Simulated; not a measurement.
# Counting the atoms in a cell of Sn

Sn in the cubic space group Fd3̄m, with a = 6.734 Å. Cell and atoms were relaxed with RPBE.

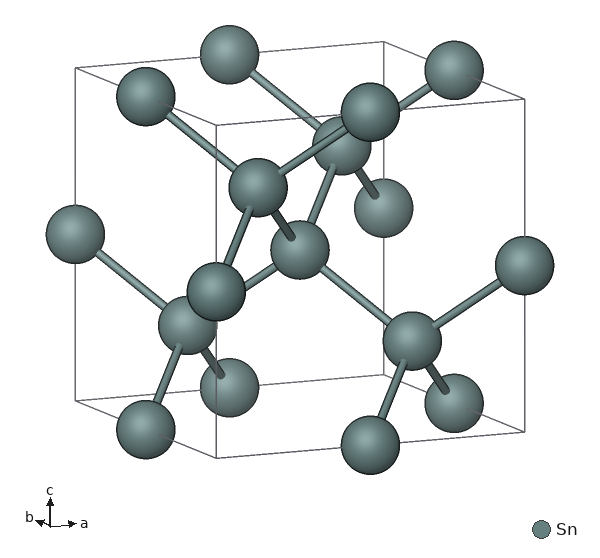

The picture shows more atoms than one cell owns: a corner is shared by eight cells, an edge by four and a face by two. That gives:

| element | place | drawn | share of each | atoms |
| --- | --- | --- | --- | --- |
| Sn | on an edge | 12 | 1/4 | 3 |
| Sn | inside | 5 | 1 | 5 |

So the cell holds 8 Sn.

Its volume is 305.32 Å³ and the atoms in it weigh 949.68 u, so the density is 949.68 × 1.6605 / 305.32 = 5.17 g/cm³.

Cost of the run (cell relaxation, RPBE, Sn, 2 atoms, k-mesh 10×10×10, cutoff 420 eV): 8.2 s of wall time on 4 threads of Arm Neoverse N1, shared host.
